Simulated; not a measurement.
# The band structure of PtSb₂

Geversite (PtSb₂) in the cubic space group Pa3̄, with a = 6.442 Å. The bands below were taken from a PBE calculation by the program (a plane-wave cutoff of 420 eV and 6 × 6 × 6 k-points). Dots are the computed points. Zero is the Fermi level.

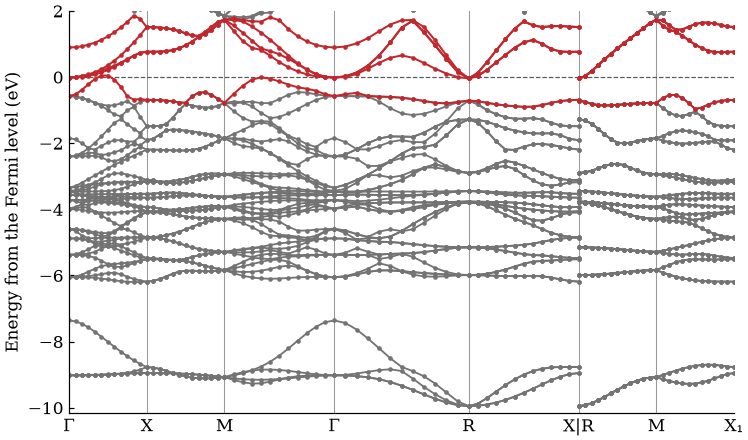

Five bands cross the Fermi level on these lines, so there is no gap. The bands overlap by only 0.09 eV, and PBE tends to make gaps too small, so the real material may have a small gap. The lowest of them runs from −0.96 eV between X₁ and M (about 50 % of the way from X₁) to 0.05 eV between Γ and X (about 50 % of the way from Γ). Another, higher up, runs from −0.04 eV at R to 1.74 eV at M. The run leaves out spin–orbit coupling, which for Pt and Sb splits and shifts bands noticeably.

Measured cost: 65 s on 4 threads of AMD EPYC 7B13 (Zen 3), shared host (SCF, bands and DOS, PBE, Sb2Pt, 12 atoms, k-mesh 6×6×6, cutoff 420 eV, dense mesh 8×8×8).
